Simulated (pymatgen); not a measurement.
# Replacing V by P in V₃Sb: what the powder lines tell

V₃Sb (space group Pm3̄n, No. 223); a = 4.900 Å. Kinematic patterns for neutrons of 2.41 Å, with 40 % of the V atoms replaced at random by P. Each pattern is scaled to its strongest line.

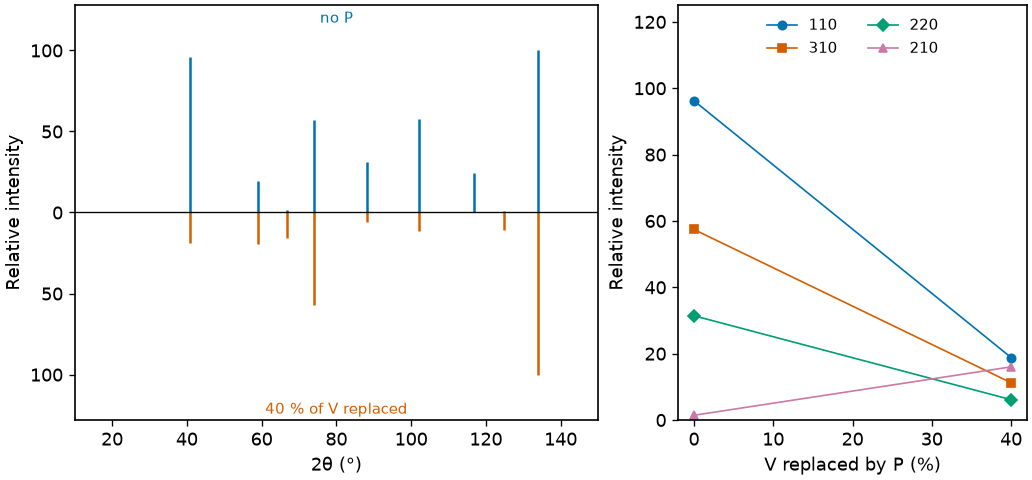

(110) at 40.70° changes most, from 96 % of the strongest line to 19 %. For neutrons V has a scattering length of −0.4 fm and P one of 5.1 fm, so the site's average goes to 1.8 fm. The cell was kept fixed, so the lines stay where they are; in a real solid solution the lattice constants would change too and shift them.

Values given without a source come from calculations.

Wall times of the underlying runs (pymatgen, neutron powder pattern, V3Sb): 2 runs, 1.3 s each, on 1 thread of Arm Neoverse V2, shared host.
